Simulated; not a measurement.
# AlPH (quartet): correlated methods under varied settings

Aim: run AlPH (quartet) at one geometry under a spread of methods and options, and see what each costs and gives.

Program: an electronic-structure code, Gaussian basis. Level of theory: the settings change from run to run. These are calculated values, not measurements.

12 further runs of the same task are left out: 3 that didn't finish, 9 set aside as unsound or not needed.

**1. What is computed**

The geometry is a PBE0/def2-TZVP stationary point (not a proven minimum) of the parent state, kept for this charge and spin.

3 atoms, charge 0, spin multiplicity 4.

Atoms are counted from 1 here; the program's logs count them from 0.

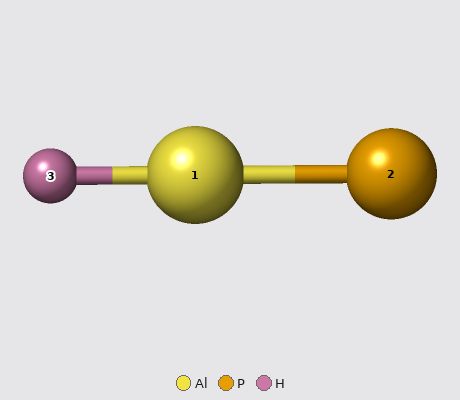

The geometry (aluminium yellow, phosphorus amber, hydrogen pink); atoms are numbered from 1 in the order of the file.

**2. NEVPT2(9,7)/6-31G**

in.yaml

```yaml
crystal:
  periodic: [false, false, false]
  atoms:
    - {symbol: Al, position_ang: [0.000000, 0.000000, 0.187600]}
    - {symbol: P, position_ang: [0.000000, 0.000000, -1.956600]}
    - {symbol: H, position_ang: [0.000000, 0.000000, 1.769000]}
basis:
  gaussian: {orbitals: 6-31G}
magnetization: {spin_polarized: false, initial_magnetization: 3}
correlation: {method: sc_nevpt2, electrons: all, active_space: {window: {electrons: 9, orbitals: 7}, states: [{multiplicity: 4, weights: [1, 1, 1, 1]}], root: 0}}
accuracy: high
```

Launch:

```console
$ dft run in.yaml --threads 1 --pin off --events-out ev --progress --plain --max-ram 2393MiB
```

What it wrote (excerpt; [...] marks lines left out):

```text
Functional definition: HF
  name "HF"
  cite "Fock, Z. Phys. 61, 126 (1930) doi:10.1007/BF01340294"
  parent pbe
[...]
565 factors; integrals over basis functions are off by at most 3.7e-9 eV
[...]
mean field -15865.51282613 eV, -583.0468423294 hartree, gradient 9.3e-9 eV, S^2 3.750000; 12 other end points of the search recorded, 0 dependent functions left out
reference -15865.51282613 eV, -583.0468423294 hartree; 16, 13 occupied and 12, 15 virtual orbitals, 565 factors
state -15865.59385412 eV, -583.0498200532 hartree
state -15865.58648041 eV, -583.0495490743 hartree
state -15864.23903099 eV, -583.0000312213 hartree
state -15863.81751782 eV, -582.9845408982 hartree
state -15865.59385412 eV, -583.0498200532 hartree; corrected -15866.91983893 eV, -583.0985490960 hartree
state -15865.58648041 eV, -583.0495490743 hartree; corrected -15866.90787147 eV, -583.0981093001 hartree
state -15864.23903099 eV, -583.0000312213 hartree; corrected -15865.67330515 eV, -583.0527398248 hartree
state -15863.81751782 eV, -582.9845408982 hartree; corrected -15865.15787812 eV, -583.0337982305 hartree
state -15865.86655717 eV, -583.0598417052 hartree
state -15864.95993450 eV, -583.0265239369 hartree
state -15864.19361249 eV, -582.9983621225 hartree
state -15863.89664395 eV, -582.9874487298 hartree
state -15865.86655717 eV, -583.0598417052 hartree; corrected -15867.18297880 eV, -583.1082193079 hartree
state -15864.95993450 eV, -583.0265239369 hartree; corrected -15866.47264407 eV, -583.0821149883 hartree
state -15864.19361249 eV, -582.9983621225 hartree; corrected -15865.54465064 eV, -583.0480118585 hartree
state -15863.89664395 eV, -582.9874487298 hartree; corrected -15865.23016685 eV, -583.0364547925 hartree
state -15865.59385412 eV, -583.0498200532 hartree; corrected -15866.91983893 eV, -583.0985490960 hartree
state -15865.58648041 eV, -583.0495490743 hartree; corrected -15866.90787147 eV, -583.0981093001 hartree
state -15864.23903099 eV, -583.0000312213 hartree; corrected -15865.67330515 eV, -583.0527398248 hartree
state -15863.81751782 eV, -582.9845408982 hartree; corrected -15865.15787812 eV, -583.0337982305 hartree
Total energy: -15866.91983893 eV, -583.0985490960 hartree
```

Wall time 4.2 s (1 thread of Arm Neoverse V2, shared host).

From the report: 245 determinants; active occupations (of the averaged states) 2.00, 1.99, 1.50, 1.25, 1.24, 0.52, 0.50.

**3. NEVPT4(SD)(5,5)/cc-pVDZ**

in.yaml

```yaml
crystal:
  periodic: [false, false, false]
  atoms:
    - {symbol: Al, position_ang: [0.000000, 0.000000, 0.187600]}
    - {symbol: P, position_ang: [0.000000, 0.000000, -1.956600]}
    - {symbol: H, position_ang: [0.000000, 0.000000, 1.769000]}
basis:
  gaussian: {orbitals: cc-pVDZ}
magnetization: {spin_polarized: false, initial_magnetization: 3}
hamiltonian: {pseudopotentials: {relativity: none}}
correlation: {method: fic_nevpt4_sd, electrons: outside_noble_gas, active_space: {window: {electrons: 5, orbitals: 5}}}
```

Launched as before.

What it wrote (excerpt; [...] marks lines left out):

```text
Functional definition: HF
  name "HF"
  cite "Fock, Z. Phys. 61, 126 (1930) doi:10.1007/BF01340294"
  parent pbe
[...]
416 factors; integrals over basis functions are off by at most 1.0e-3 eV
[...]
mean field -15867.31394303 eV, -583.1130321548 hartree, gradient 2.8e-6 eV, S^2 3.750000; 11 other end points of the search recorded, 0 dependent functions left out
[...]
reference -15867.29209392 eV, -583.1122292145 hartree; 16, 13 occupied and 25, 28 virtual orbitals, 416 factors
state -15867.80334114 eV, -583.1310172037 hartree
state -15867.80334114 eV, -583.1310172037 hartree; corrected -15871.73375324 eV, -583.2754571842 hartree
state -15867.63478857 eV, -583.1248230107 hartree
state -15867.63478857 eV, -583.1248230107 hartree; corrected -15871.62811209 eV, -583.2715749435 hartree
state -15867.80334114 eV, -583.1310172037 hartree; corrected -15871.73375324 eV, -583.2754571842 hartree
state -15867.58147148 eV, -583.1228636438 hartree
state -15867.58147148 eV, -583.1228636438 hartree; corrected -15871.72445135 eV, -583.2751153458 hartree
state -15867.80334114 eV, -583.1310172037 hartree; corrected -15871.73375324 eV, -583.2754571842 hartree
Total energy: -15871.73375324 eV, -583.2754571842 hartree
```

It took 8 s on 1 thread of Arm Neoverse V2, shared host.

From the report: 17 determinants; active occupations 1.96, 1.00, 1.00, 1.00, 0.04.

**4. MRCISD+Q(3,4)/6-31G**

in.yaml

```yaml
crystal:
  periodic: [false, false, false]
  atoms:
    - {symbol: Al, position_ang: [0.000000, 0.000000, 0.187600]}
    - {symbol: P, position_ang: [0.000000, 0.000000, -1.956600]}
    - {symbol: H, position_ang: [0.000000, 0.000000, 1.769000]}
basis:
  gaussian: {orbitals: 6-31G}
magnetization: {spin_polarized: false, initial_magnetization: 3}
correlation: {method: fic_mrcisd_q, electrons: outside_noble_gas, active_space: {window: {electrons: 3, orbitals: 4}}}
```

Same command.

What it wrote (excerpt; [...] marks lines left out):

```text
Functional definition: HF
  name "HF"
  cite "Fock, Z. Phys. 61, 126 (1930) doi:10.1007/BF01340294"
  parent pbe
[...]
310 factors; integrals over basis functions are off by at most 1.3e-4 eV
[...]
mean field -15865.51268965 eV, -583.0468373141 hartree, gradient 2.0e-6 eV, S^2 3.750000; 12 other end points of the search recorded, 0 dependent functions left out
reference -15865.51268965 eV, -583.0468373141 hartree; 16, 13 occupied and 12, 15 virtual orbitals, 310 factors
state -15865.51268965 eV, -583.0468373141 hartree
contracted CI cycle   1: correlation 0.00000000 eV, 0.0000000000 hartree, residual 7.99e0 eV
contracted CI cycle   2: correlation -1.77001114 eV, -0.0650467098 hartree, residual 1.37e0 eV
contracted CI cycle   3: correlation -1.84074955 eV, -0.0676462984 hartree, residual 4.20e-1 eV
contracted CI cycle   4: correlation -1.84733106 eV, -0.0678881643 hartree, residual 1.52e-1 eV
contracted CI cycle   5: correlation -1.84835541 eV, -0.0679258084 hartree, residual 6.66e-2 eV
contracted CI cycle   6: correlation -1.84854205 eV, -0.0679326675 hartree, residual 2.94e-2 eV
contracted CI cycle   7: correlation -1.84857403 eV, -0.0679338425 hartree, residual 1.39e-2 eV
contracted CI cycle   8: correlation -1.84857998 eV, -0.0679340614 hartree, residual 5.28e-3 eV
contracted CI cycle   9: correlation -1.84858079 eV, -0.0679340911 hartree, residual 1.70e-3 eV
contracted CI cycle  10: correlation -1.84858088 eV, -0.0679340943 hartree, residual 5.24e-4 eV
state -15865.51268965 eV, -583.0468373141 hartree; corrected -15867.49524045 eV, -583.1196947121 hartree
WARN: 1 active orbitals are nearly empty or full. The corrections depend on them more than the energy does, and are more stable in an active space without them
Total energy: -15867.49524045 eV, -583.1196947121 hartree
```

It took 0.96 s on 1 thread of Arm Neoverse V2, shared host.

From the report: 2 determinants; active occupations 1.00, 1.00, 1.00, 0.00. The report marks this result as in doubt.

**5. CCSDT(Q) on UHF/cc-pVDZ**

in.yaml

```yaml
crystal:
  periodic: [false, false, false]
  atoms:
    - {symbol: Al, position_ang: [0.000000, 0.000000, 0.187600]}
    - {symbol: P, position_ang: [0.000000, 0.000000, -1.956600]}
    - {symbol: H, position_ang: [0.000000, 0.000000, 1.769000]}
basis:
  gaussian: {orbitals: cc-pVDZ}
magnetization: {spin_polarized: true, initial_magnetization: 3}
correlation: {method: ccsdt_q, electrons: valence}
```

The command is unchanged.

What it wrote (excerpt; [...] marks lines left out):

```text
Functional definition: HF
  name "HF"
  cite "Fock, Z. Phys. 61, 126 (1930) doi:10.1007/BF01340294"
  parent pbe
[...]
749 factors; integrals over basis functions are off by at most 1.6e-7 eV
[...]
mean field -15867.52056021 eV, -583.1206251961 hartree, gradient 2.2e-6 eV, S^2 3.795270; 14 other end points of the search recorded, 0 dependent functions left out
determinant -15867.52056021 eV, -583.1206251961 hartree, with singles and doubles -15871.71272212 eV, -583.2746843046 hartree
determinant -15866.89681057 eV, -583.0977028196 hartree, with singles and doubles -15871.30303454 eV, -583.2596285637 hartree
determinant -15865.77905016 eV, -583.0566258822 hartree, with singles and doubles -15870.10501622 eV, -583.2156022027 hartree
determinant -15865.39523847 eV, -583.0425210626 hartree, with singles and doubles -15869.76907392 eV, -583.2032565506 hartree
determinant -15865.21694083 eV, -583.0359687453 hartree, with singles and doubles -15869.77838180 eV, -583.2035986088 hartree
determinant -15867.52056021 eV, -583.1206251961 hartree, with singles and doubles -15871.71312507 eV, -583.2746991127 hartree
determinant -15866.89681057 eV, -583.0977028196 hartree, with singles and doubles -15871.30392106 eV, -583.2596611428 hartree
10 core orbitals not correlated: weight in the atoms' cores, before any rotation towards them, 1.000 or more for the frozen orbitals, at most 0.000 for the correlated occupied ones
reference -15867.52056021 eV, -583.1206251961 hartree; 6, 3 occupied and 25, 28 virtual orbitals, 749 factors
second order -3.28392707 eV of doubles, -0.00000000 eV of singles
cycle   1  -3.90630061 eV  change   -6.2e-1 eV  update   7.6e-2
[...]
cycle  21  -4.35007867 eV  change    5.7e-7 eV  update   6.2e-7
perturbative correction -0.00917358 eV, -0.0003371230 hartree
Total energy: -15871.87981247 eV, -583.2808247617 hartree
```

Run time: 10 s. Hardware: 1 thread of Arm Neoverse V2, shared host.

From the report: ⟨S²⟩ of the determinant 3.795 (pure quartet: 3.75); correlation -4.3593 eV; T1 0.022; largest double amplitude 0.11.

**6. CCSDT(Q) on ROHF/6-31G***

in.yaml: that of step 5 with these lines changed.

```diff
@@ -7,4 +7,5 @@
 basis:
-  gaussian: {orbitals: cc-pVDZ}
-magnetization: {spin_polarized: true, initial_magnetization: 3}
+  gaussian: {orbitals: "6-31G*"}
+magnetization: {spin_polarized: false, initial_magnetization: 3}
 correlation: {method: ccsdt_q, electrons: valence}
+output: {forces: true}
```

Same command.

What it wrote (excerpt; [...] marks lines left out):

```text
Functional definition: HF
  name "HF"
  cite "Fock, Z. Phys. 61, 126 (1930) doi:10.1007/BF01340294"
  parent pbe
[...]
641 factors; integrals over basis functions are off by at most 1.3e-7 eV
[...]
mean field -15866.39970102 eV, -583.0794343805 hartree, gradient 1.5e-6 eV, S^2 3.750000; 17 other end points of the search recorded, 0 dependent functions left out
[...]
determinant -15866.39970102 eV, -583.0794343805 hartree, with singles and doubles -15870.29970267 eV, -583.2227567978 hartree
determinant -15866.37537995 eV, -583.0785405975 hartree, with singles and doubles -15870.33088588 eV, -583.2239027596 hartree
determinant -15865.89952495 eV, -583.0610532490 hartree, with singles and doubles -15869.99713586 eV, -583.2116376725 hartree
determinant -15864.68726645 eV, -583.0165035708 hartree, with singles and doubles -15868.70365319 eV, -583.1641030609 hartree
[...]
10 core orbitals not correlated: weight in the atoms' cores, before any rotation towards them, 1.000 or more for the frozen orbitals, at most 0.000 for the correlated occupied ones
reference -15866.37537995 eV, -583.0785405975 hartree; 6, 3 occupied and 24, 27 virtual orbitals, 641 factors
second order -3.03088231 eV of doubles, -0.11060370 eV of singles
cycle   1  -3.71252673 eV  change   -5.7e-1 eV  update   7.2e-2
[...]
cycle  21  -4.10587074 eV  change    4.9e-7 eV  update   4.9e-7
perturbative correction -0.00666520 eV, -0.0002449417 hartree
[...]
Total energy: -15870.48791589 eV, -583.2296735060 hartree
Atom 0 at     0.000000     0.000000     0.187600 Å, force    -0.000000    -0.000000     3.593811 eV/Å
Atom 1 at     0.000000     0.000000    -1.956600 Å, force     0.000000     0.000000    -3.649246 eV/Å
Atom 2 at     0.000000     0.000000     1.769000 Å, force     0.000000     0.000000     0.055435 eV/Å
Dipole moment:     0.000000     0.000000    -0.119860 e Å
```

Run time: 57 s. Hardware: 1 thread of Arm Neoverse V2, shared host; peak memory 0.69 GiB.

From the report: correlation -4.1125 eV; T1 0.026; largest double amplitude 0.11.

**7. The runs in one table**

Where basis and cores are those of an earlier FCI/6-31G run (-15867.5013 eV), and the state is the same kind, the miss against it is given. † marks a result that the program doubts.

```
                                        level         correlated  functions  energy (eV)  from FCI (meV)    time
NEVPT2(9,7)/6-31G (lowest root of an average)                all         28  -15866.9198                   4.2 s
                      NEVPT4(SD)(5,5)/cc-pVDZ  outside noble gas         41  -15871.7338                     8 s
                        MRCISD+Q(3,4)/6-31G †  outside noble gas         28  -15867.4952             6.0  0.96 s
                      CCSDT(Q) on UHF/cc-pVDZ            valence         41  -15871.8798                    10 s
                      CCSDT(Q) on ROHF/6-31G*            valence         40  -15870.4879                    57 s
```

**8. What came out**

| quantity | value |
| --- | --- |
| runs | 5 |
| quickest | MRCISD+Q(3,4)/6-31G †, 0.96 s |
| slowest | CCSDT(Q) on ROHF/6-31G*, 57 s |

In words: Total energies in different bases, with other cores or another treatment of relativity can't be set against each other. CCSDT(Q) on ROHF/6-31G* took 59 times as long as MRCISD+Q(3,4)/6-31G †; the jobs differ in more than the method.
